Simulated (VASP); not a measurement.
**BaTiO3 with AM05: from relaxation to properties**

Aim: relax BaTiO3 with AM05, compute its properties on that cell and hold them against experiment. The steps: full relaxation (AM05), density, ELF and potential (AM05), bands along the symmetry lines (AM05), density of states (AM05), zone-centre phonons (AM05), dielectric tensor and Born charges (AM05), independent-particle dielectric function (AM05), bands along the symmetry lines (AM05 + SOC) and bands along the symmetry lines (HSE06). The start is a cell from a database of measured crystal structures.

Main program and level: VASP 6.6.1; AM05; plane waves and PAW (Ba_sv, Ti_sv, O), in the first sound run; inputs show where later runs differ.

The experiments to compare with:

For BaTiO3, tetragonal perovskite (single powder grain about 600 x 600 x 300 nm on glass fibre, 300 K), “X-ray diffractometry for the structure determination of a submicrometre single powder grain” (2009, pmc:2678016) gives, by single-grain synchrotron X-ray diffraction: lattice constant a (a of tetragonal cell) 3.9905 ± 0.0013 Å [single submicrometre grain (600 x 600 x 300 nm), not a bulk crystal; possible size effect].

Most raw output is cut from this account.

The database entry behind the starting cell differs from later determinations by our own check (c/a about 0.6 % short), so it need not match the best structure at ambient conditions.

## 1. Set-up

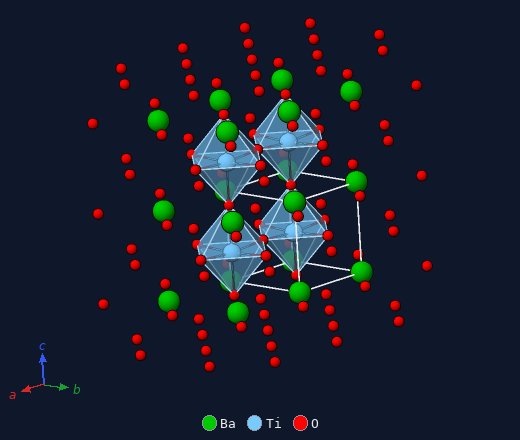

The starting structure, seen slightly off an axis (barium green, titanium blue, oxygen red). 2×1×2 cells are drawn. Some periodic images of atoms are drawn too.

## 2. Full relaxation (AM05)

Properties are meant for the cell that this level of theory prefers, so cell and atoms are relaxed first (ISIF = 3) until forces and stress are small; EDIFFG sets the threshold. AM05 is built from the electron gas and the surface model, and does well on lattice constants.

Input file INCAR:

```
SYSTEM = BaTiO3
PREC = Accurate
ENCUT = 520
EDIFF = 1E-06
NELM = 100
ISMEAR = 0
SIGMA = 0.05
LREAL = .FALSE.
ALGO = Normal
GGA = AM
NBANDS = 26
LASPH = .TRUE.
LORBIT = 11
LWAVE = .FALSE.
LCHARG = .FALSE.
KPAR = 4
IBRION = 2
NSW = 60
ISIF = 3
EDIFFG = -0.01
```

Input file POSCAR:

```
BaTiO3
1.0
    3.9998000000      0.0000000000      0.0000000000
    0.0000000000      3.9998000000      0.0000000000
    0.0000000000      0.0000000000      4.0180000000
Ba Ti O
1 1 3
Direct
    0.0000000000      0.0000000000      0.0000000000
    0.5000000000      0.5000000000      0.4900000000
    0.5000000000      0.5000000000      0.0190000000
    0.5000000000      0.0000000000      0.5170000000
    0.0000000000      0.5000000000      0.5170000000
```

Input file KPOINTS:

```
Automatic mesh
0
Gamma
6 6 6
0 0 0
```

PAW data sets: Ba_sv, Ti_sv and O (PBE family, release 64).

On the command line:

```console
$ mpirun -np 4 vasp_std
```

The job ended after 5 min (4 MPI ranks of Intel Xeon Platinum 8259CL at 2.50GHz (Skylake/Cascade Lake), shared host; peak memory 0.98 GiB).

The gap is read on the k-mesh alone, so it is an upper bound where the band edges lie off the mesh. Harder data sets than Ba_sv exist (the GW ones), and pressures, volumes and forces can shift noticeably with them. The PAW data sets were made with PBE, which is usual practice but a small mismatch for other functionals. The run keeps the 8 symmetry operations of its start, so it cannot find a distortion of lower symmetry.

The steps of the relaxation:

```
step  energy less that of the first step (eV)  largest force (eV/Å)  pressure (GPa)  volume (Å³)
   1                                   0.0000                0.3762           -1.30        64.28
   2                                  -0.0063                0.0820            1.77        63.31
   3                                  -0.0072                0.1658            0.96        63.56
   4                                  -0.0128                0.1082            0.61        63.85
   5                                  -0.0153                0.1246            0.27        64.27
   6                                  -0.0176                0.1021           -0.60        64.66
   7                                  -0.0177                0.1058           -0.65        64.69
   8                                  -0.0195                0.0851           -0.01        64.52
   9                                  -0.0196                0.0841            0.17        64.46
  10                                  -0.0196                0.0840            0.25        64.45
  11                                  -0.0196                0.0843            0.24        64.46
  12                                  -0.0201                0.0583            0.12        64.55
  13                                  -0.0203                0.0638           -0.06        64.69
  14                                  -0.0203                0.0574           -0.05        64.65
  15                                  -0.0205                0.0134           -0.01        64.65
  16                                  -0.0205                0.0151            0.01        64.64
  17                                  -0.0205                0.0136           -0.01        64.64
  18                                  -0.0205                0.0135            0.00        64.64
  19                                  -0.0205                0.0132            0.00        64.64
  20                                  -0.0205                0.0047            0.02        64.64
```

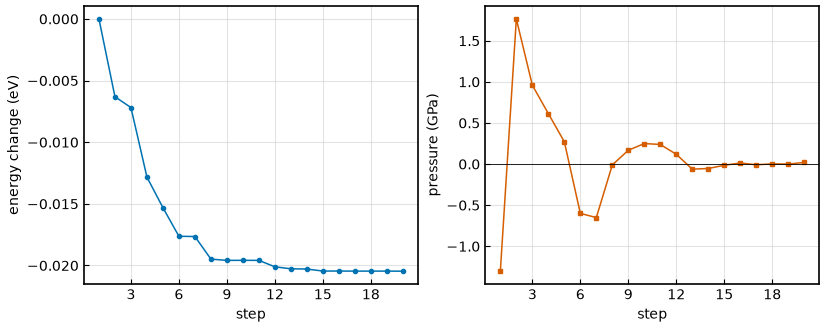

Energy and pressure along the relaxation.

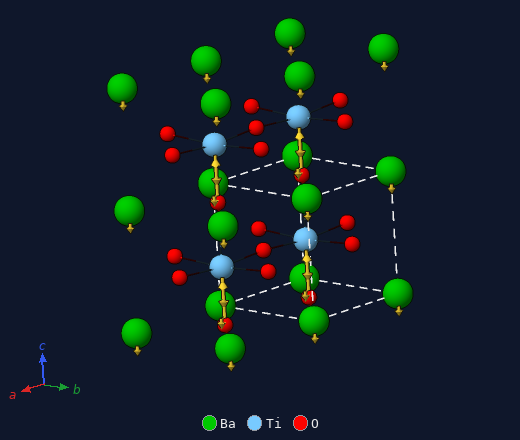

Displacements in the relaxation, exaggerated, measured against the changing cell; the longest in the cell stands for 0.06 Å. 2×1×2 cells are drawn. Some periodic images of atoms are drawn too.

```
conventional cell, symmetrised  before  after  change
                         a (Å)   4.000  3.967  -0.8 %
                         b (Å)   4.000  3.967  -0.8 %
                         c (Å)   4.018  4.107  +2.2 %
              volume (Å³/atom)   12.86  12.93  +0.6 %
```

The atoms that moved most (Å, as changes of fractional coordinates times the final cell):

```
atom     dx     dy      dz  length
  O3  0.000  0.000   0.061   0.061
 Ti2  0.000  0.000  -0.051   0.051
 Ba1  0.000  0.000  -0.017   0.017
```

The relaxed structure:

```xyz
5
Lattice="3.9674 0.0000 0.0000 0.0000 3.9674 0.0000 0.0000 0.0000 4.1070" Properties=species:S:1:pos:R:3 pbc="T T T"
Ba    0.0000    0.0000   -0.0172
Ti    1.9837    1.9837    1.9618
O     1.9837    1.9837    0.1392
O     1.9837    0.0000    2.1266
O     0.0000    1.9837    2.1266
```

This step gave:

* electrons: 40
* bands: 26
* irreducible k-points: 40
* symmetry operations: 8
* free energy (TOTEN): -40.80 eV
* Fermi energy: 4.167 eV
* pressure: 0.02024 GPa
* metallic: no
* valence top at k: 0.5, 0.5, 0.5
* conduction bottom at k: 0, 0, 0
* least direct gap at k: 0, 0, 0
* SCF cycles over all ionic steps: 124
* gap on the k-mesh: 1.766 eV
* least direct gap on the k-mesh: 2.260 eV

It ends with a largest force of 0.005 eV/Å and a pressure of 0.02 GPa. The volume lies +0.6 % from that of the database's start.

## 3. Density, ELF and potential (AM05)

The relaxed cell gets a fresh self-consistent run, on a basis set for its own volume, to fix the density and to check the remaining stress.

INCAR: that of step 2 with these lines changed.

```diff
@@ -14,7 +14,5 @@
 LWAVE = .FALSE.
-LCHARG = .FALSE.
-KPAR = 4
-IBRION = 2
-NSW = 60
-ISIF = 3
-EDIFFG = -0.01
+LCHARG = .TRUE.
+ISIF = 2
+LELF = .TRUE.
+LVHAR = .TRUE.
```

Input file POSCAR:

```
BaTiO3
1.0
    3.9673506692      0.0000000000      0.0000000000
    0.0000000000      3.9673506692      0.0000000000
    0.0000000000      0.0000000000      4.1069955824
Ba Ti O
1 1 3
Direct
    0.0000000000      0.0000000000      0.9958211917
    0.5000000000      0.5000000000      0.4776847135
    0.5000000000      0.5000000000      0.0338863595
    0.5000000000      0.0000000000      0.5178038677
    0.0000000000      0.5000000000      0.5178038677
```

KPOINTS is that of step 2.

On the command line:

```console
$ mpirun -np 4 vasp_std
```

Wall time 40 s (4 MPI ranks); peak memory 0.59 GiB.

This step gave:

```yaml
scf_cycles: 16
bands: 28
fermi_energy: 4.225 eV
pressure: 0.02897 GPa
```

Valence electrons inside each PAW sphere by angular momentum. Sphere charges, by row:

```
atom  s (e)  p (e)  d (e)  tot (e)
 Ba1  2.002  5.639   0.33    7.971
 Ti2  2.223  6.281  1.788    10.29
  O3  1.566  3.452      0    5.018
  O4   1.56  3.455      0    5.015
  O5   1.56  3.455      0    5.015
```

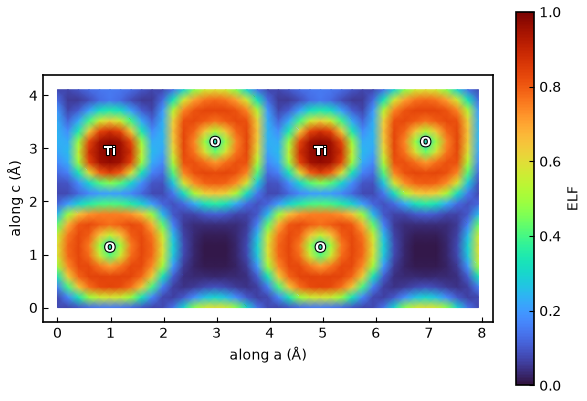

ELF in the ac plane at fractional y = 0.500, with atoms of Ti and O within 0.2 Å of it. It is the smooth field of the valence electrons, not physical close to the nuclei. The map starts off the cell's origin, so that atoms lie inside it.

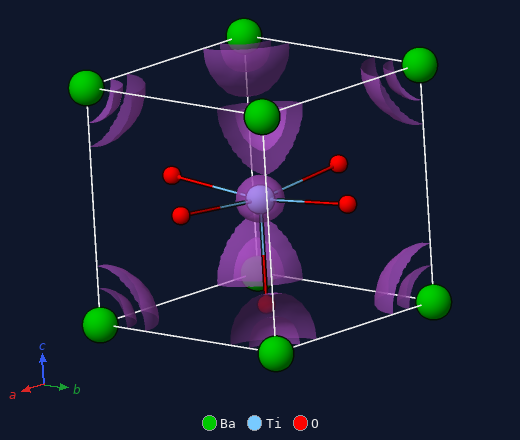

Surface of ELF = 0.85.

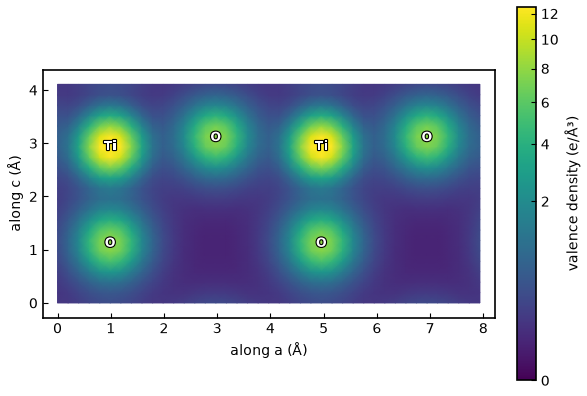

Valence density in the ac plane at fractional y = 0.500, with atoms of Ti and O within 0.2 Å of it. It is the smooth field of the valence electrons, not physical close to the nuclei. The map starts off the cell's origin, so that atoms lie inside it. The colour scale is stretched toward low values.

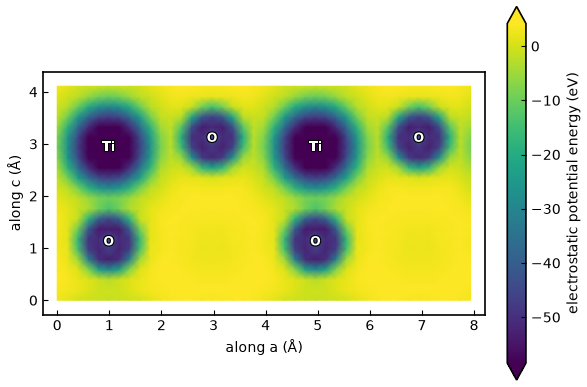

Electrostatic potential energy in the ac plane at fractional y = 0.500, with atoms of Ti and O within 0.2 Å of it. With pseudopotentials it is smooth inside the atoms' cores, unlike the true potential. The map starts off the cell's origin, so that atoms lie inside it.

In this run the pressure is 0.03 GPa, small enough to go on.

## 4. Bands along the symmetry lines (AM05)

Levels along the symmetry lines show where the bands peak and cross; KPOINTS_OPT computes them in the converged potential.

Input file INCAR:

```
SYSTEM = BaTiO3
PREC = Accurate
ENCUT = 520
EDIFF = 1E-06
NELM = 100
ISMEAR = 0
SIGMA = 0.05
LREAL = .FALSE.
ALGO = Normal
GGA = AM
NBANDS = 35
LASPH = .TRUE.
LORBIT = 11
LWAVE = .FALSE.
LCHARG = .FALSE.
KPAR = 4
```

POSCAR is that of step 3.

KPOINTS is that of step 3.

Input file KPOINTS_OPT:

```
Line mode
16
Line-mode
Reciprocal
  0.00000000   0.00000000   0.00000000 GAMMA
  0.00000000   0.50000000   0.00000000 X

  0.00000000   0.50000000   0.00000000 X
  0.50000000   0.50000000   0.00000000 M

  0.50000000   0.50000000   0.00000000 M
  0.00000000   0.00000000   0.00000000 GAMMA

  0.00000000   0.00000000   0.00000000 GAMMA
  0.00000000   0.00000000   0.50000000 Z

  0.00000000   0.00000000   0.50000000 Z
  0.00000000   0.50000000   0.50000000 R

  0.00000000   0.50000000   0.50000000 R
  0.50000000   0.50000000   0.50000000 A

  0.50000000   0.50000000   0.50000000 A
  0.00000000   0.00000000   0.50000000 Z

  0.00000000   0.50000000   0.00000000 X
  0.00000000   0.50000000   0.50000000 R

  0.50000000   0.50000000   0.00000000 M
  0.50000000   0.50000000   0.50000000 A
```

On the command line:

```console
$ mpirun -np 4 vasp_std
```

Wall time 1.7 min (4 MPI ranks); peak memory 1.1 GiB; 6.3 min of CPU time.

This step gave:

```yaml
scf_cycles: 15
bands: 35
fermi_energy: 4.172 eV
pressure: 0.006559 GPa
least_gap_on_mesh_and_path: 1.765 eV
least_direct_gap_on_mesh_and_path: 2.259 eV
```

The electronic bands at the labelled points (eV, zero at the valence-band top; v1 is the highest filled band, c1 the lowest empty one):

```
    point     v4     v3     v2     v1    c1    c2    c3    c4
        Γ  -1.30  -0.70  -0.49  -0.49  1.77  2.27  2.27  4.13
        X  -1.98  -1.75  -1.38  -1.17  2.38  3.52  3.61  4.19
        M  -1.95  -1.11  -1.11  -0.07  3.64  3.64  4.00  4.44
        Γ  -1.30  -0.70  -0.49  -0.49  1.77  2.27  2.27  4.13
        Z  -2.07  -2.06  -0.74  -0.74  1.91  3.53  3.53  4.13
        R  -1.82  -1.09  -1.03  -0.41  3.54  3.56  3.86  4.95
        A  -2.58  -0.33  -0.33   0.00  4.13  4.13  4.20  6.21
        Z  -2.07  -2.06  -0.74  -0.74  1.91  3.53  3.53  4.13
jump to X  -1.98  -1.75  -1.38  -1.17  2.38  3.52  3.61  4.19
        R  -1.82  -1.09  -1.03  -0.41  3.54  3.56  3.86  4.95
jump to M  -1.95  -1.11  -1.11  -0.07  3.64  3.64  4.00  4.44
        A  -2.58  -0.33  -0.33   0.00  4.13  4.13  4.20  6.21
```

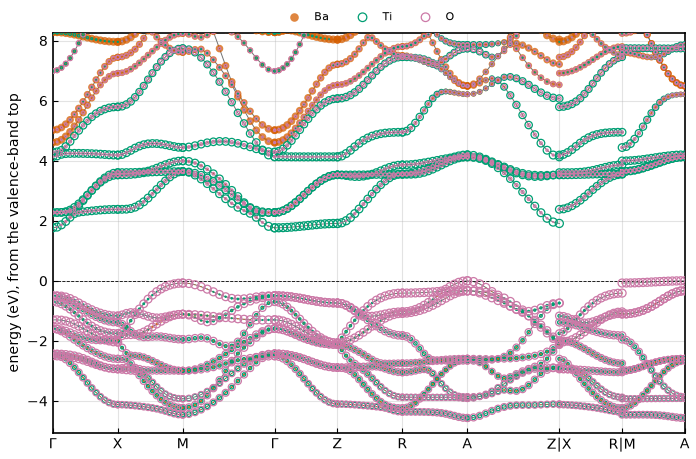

Electronic bands along the path; dots are coloured as in the legend, and their area grows with the weight.

The path finds the gap of the mesh within 0.02 eV, so the mesh comes close to both band edges.

## 5. Density of states (AM05)

A density of states needs more k-points than a total energy; ISMEAR = -5 takes tetrahedra, and LORBIT projects the states on the PAW spheres. The mesh is finer than in the run before.

INCAR: that of step 4 with these lines changed.

```diff
@@ -5,3 +5,3 @@
 NELM = 100
-ISMEAR = 0
+ISMEAR = -5
 SIGMA = 0.05
@@ -16 +16,2 @@
 KPAR = 4
+NEDOS = 2001
```

POSCAR is that of step 4.

Input file KPOINTS:

```
Automatic mesh
0
Gamma
8 8 8
0 0 0
```

On the command line:

```console
$ mpirun -np 4 vasp_std
```

Wall time 70 s (4 MPI ranks); peak memory 1.1 GiB; 4.3 min of CPU time.

Numbers from this step:

```yaml
irreducible_k_points: 75
fermi_energy: 3.852 eV
pressure: 0.01544 GPa
gap_on_the_k_mesh: 1.765 eV
least_direct_gap_on_the_k_mesh: 2.259 eV
```

The density of states has structure finer than the step of the table below, so its rows give means over 2 eV, whole bins alone (the curve runs from -12.0 to 6.95 eV). Peaks (eV: height): total -10.2: 13.1, -9.9: 11.1, -2.6: 10.9, -1.2: 7.81; O p -2.9: 4.03, -2.6: 5.33, -1.2: 5.09, -0.8: 4.63; Ti d -2.6: 1.23, 3.5: 5.39, 4.7: 1.39; Ba p -10.2: 11.3, -9.9: 9.84; Ba d -2.6: 0.250.

States under -12.0 eV and over 7.0 eV are left out. The density of states by energy, zero at the valence-band top; means over each step; 7 of 8 lines; values in states/eV/cell:

```
energy (eV)  total     O p     Ti d     Ba p     Ba d     Ti p     Ti s
        -10   3.00  0.0486  0.00923     2.58  0.00137  0.00152   5.3e-4
         -8      0       0        0        0        0        0        0
         -6      0       0        0        0        0        0        0
         -4   2.68    1.34    0.442   0.0343   0.0346   0.0568   0.0683
         -2   4.72    2.67    0.351    0.148    0.102   0.0911   0.0197
          0   1.60    1.11   0.0302   0.0257   0.0197  0.00722   1.0e-3
          2  0.812  0.0775    0.600   6.5e-4   0.0115  0.00141   3.9e-4
          4   2.73   0.328     2.05  0.00444   0.0330   0.0111  0.00466
```

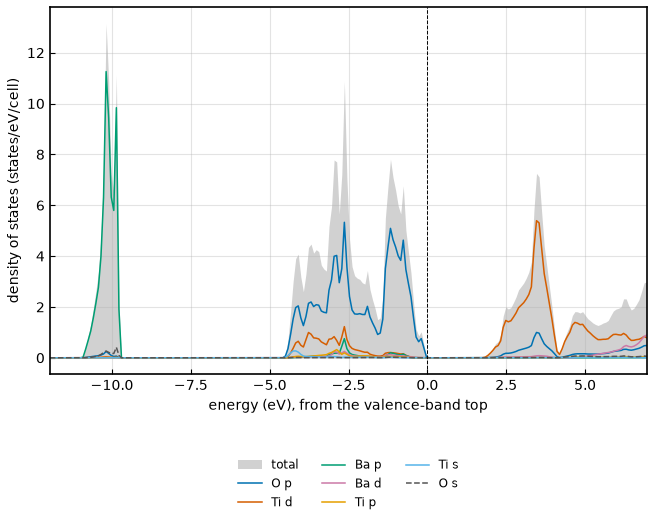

Density of states against energy.

The gap on this mesh is 1.76 eV. In the top eV of the valence band the largest shares in the PAW spheres are O p 69 %. The rest lies in smaller channels or between the spheres.

## 6. Zone-centre phonons (AM05)

Zone-centre modes test whether the atoms sit at a minimum within this cell. IBRION = 8 takes the force constants from linear response, which needs tightly converged orbitals.

Input file INCAR:

```
SYSTEM = BaTiO3
PREC = Accurate
ENCUT = 520
EDIFF = 1E-08
NELM = 100
ISMEAR = 0
SIGMA = 0.05
LREAL = .FALSE.
ALGO = Normal
GGA = AM
NBANDS = 26
LASPH = .TRUE.
LORBIT = 11
LWAVE = .FALSE.
LCHARG = .FALSE.
KPAR = 4
IBRION = 8
LEPSILON = .TRUE.
ISIF = 2
```

POSCAR is that of step 5.

Input file KPOINTS:

```
Automatic mesh
0
Gamma
11 11 11
0 0 0
```

On the command line:

```console
$ mpirun -np 4 vasp_std
```

Wall time 76 min (4 MPI ranks).

The run was cut off at its time limit.

More ranks or a longer limit would be the way on.

## 7. Dielectric tensor and Born charges (AM05)

The response to a static field gives the electronic dielectric tensor and the Born charges. It needs tightly converged orbitals, hence the small EDIFF.

INCAR: that of step 6 with these lines changed.

```diff
@@ -6,3 +6,3 @@
 ISMEAR = 0
-SIGMA = 0.05
+SIGMA = 0.01
 LREAL = .FALSE.
@@ -16,4 +16,2 @@
 KPAR = 4
-IBRION = 8
 LEPSILON = .TRUE.
-ISIF = 2
```

POSCAR is that of step 6.

Input file KPOINTS:

```
Automatic mesh
0
Gamma
13 13 12
0 0 0
```

On the command line:

```console
$ mpirun -np 4 vasp_std
```

Wall time 51 min (4 MPI ranks).

The run was cut off at its time limit.

More ranks or a longer limit would be the way on.

## 8. Independent-particle dielectric function (AM05)

LOPTICS sums transitions from filled to empty bands. NBANDS is raised for it.

Input file INCAR:

```
SYSTEM = BaTiO3
PREC = Accurate
ENCUT = 520
EDIFF = 1E-06
NELM = 100
ISMEAR = 0
SIGMA = 0.05
LREAL = .FALSE.
ALGO = Normal
GGA = AM
NBANDS = 60
LASPH = .TRUE.
LORBIT = 11
LWAVE = .FALSE.
LCHARG = .FALSE.
KPAR = 4
LOPTICS = .TRUE.
NEDOS = 1500
CSHIFT = 0.1
```

POSCAR is that of step 7.

Input file KPOINTS:

```
Automatic mesh
0
Gamma
8 8 8
0 0 0
```

On the command line:

```console
$ mpirun -np 4 vasp_std
```

Wall time 80 s (4 MPI ranks); peak memory 2.2 GiB.

These are independent-particle spectra without excitons or local fields, and fine structure depends on the mesh and on CSHIFT.

This step gave:

| Property | Result |
| --- | --- |
| bands | 60 |
| Fermi energy | 4.048 eV |
| pressure | 0.02070 GPa |
| gap on the k-mesh | 1.766 eV |
| least direct gap on the k-mesh | 2.260 eV |

The imaginary dielectric function has structure finer than the step of the table below, so its rows give means over 2 eV, whole bins alone (the curve runs from 0 to 24.9 eV). Peaks (eV: height): xx 4.2: 9.50, 7.5: 5.20, 8.9: 5.29, 18.4: 4.64; zz 4.2: 9.21, 7.2: 6.97, 8.3: 5.80, 9.0: 6.15, 18.2: 4.98.

Imaginary dielectric function against photon energy; means over each step:

```
photon energy (eV)     xx     zz
                 2  0.881  0.155
                 4   6.17   4.97
                 6   3.34   4.52
                 8   4.60   5.20
                10   3.99   3.98
                12   1.83   1.86
                14  0.962  0.917
                16   2.10   1.74
                18   3.73   3.91
                20   2.40   2.37
                22   1.06   1.04
```

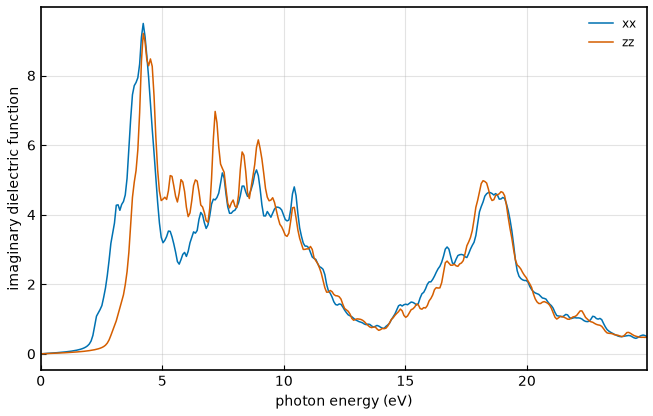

Imaginary dielectric function, plotted against photon energy.

Table of real dielectric function by photon energy:

```
photon energy (eV)      xx      zz
                 0    6.50    6.00
                 1    6.75    6.16
                 2    7.96    6.73
                 3    9.24    8.48
                 4    6.72    10.3
                 5    1.91    3.63
                 6    3.65    3.20
                 7    3.91    4.93
                 8    2.69    2.42
                 9   0.814   0.801
                10   0.637  0.0536
                11  -0.380  -0.275
                12  -0.384  -0.267
                13   0.495   0.376
                14    1.34    1.20
                15    1.92    1.67
                16    2.35    2.38
                17    1.81    2.16
                18    2.19    2.19
                19  -0.585  -0.767
                20   -1.27   -1.47
                21   -1.02   -1.07
                22  -0.532  -0.423
                23  -0.521  -0.548
                24  -0.224  -0.146
```

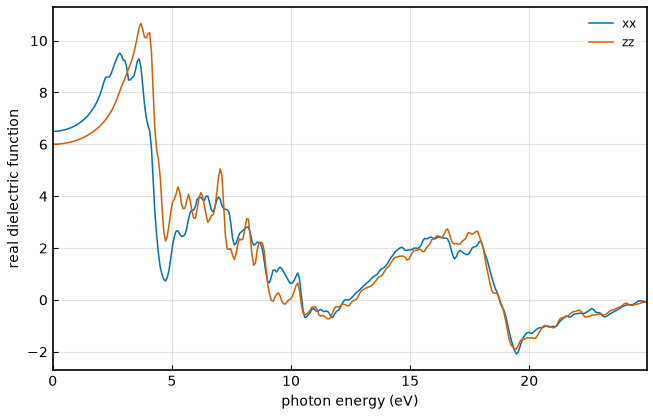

Real dielectric function, plotted against photon energy.

The mean of ε2 over directions passes 5 % of its top at 2.22 eV, against a least direct gap of 2.26 eV on this mesh; what lies under the gap is the tail of the broadening by CSHIFT. The indirect gap (1.77 eV in the band run) doesn't show, since phonons are left out.

[end of part 1 of 2]

[Lines on the potential files, build, host, timing and source positions are cut from VASP's logs without a mark.]

[Logs are printed without paths, hosts, clocks, repeated set-up lines and the standing remarks that a program may print on its own settings, such as how far it seeks lower states.]

[Hosts, paths, dates, database ids (printed as entryN), source tags and the programs' standing remarks are cut or masked in the printed files.]

[A measured line is paired with the nearest computed mode of its activity, which favours agreement.]

[In band tables of VASP the shares of atoms and orbitals are scaled to a sum of 1 inside the atoms' spheres.]
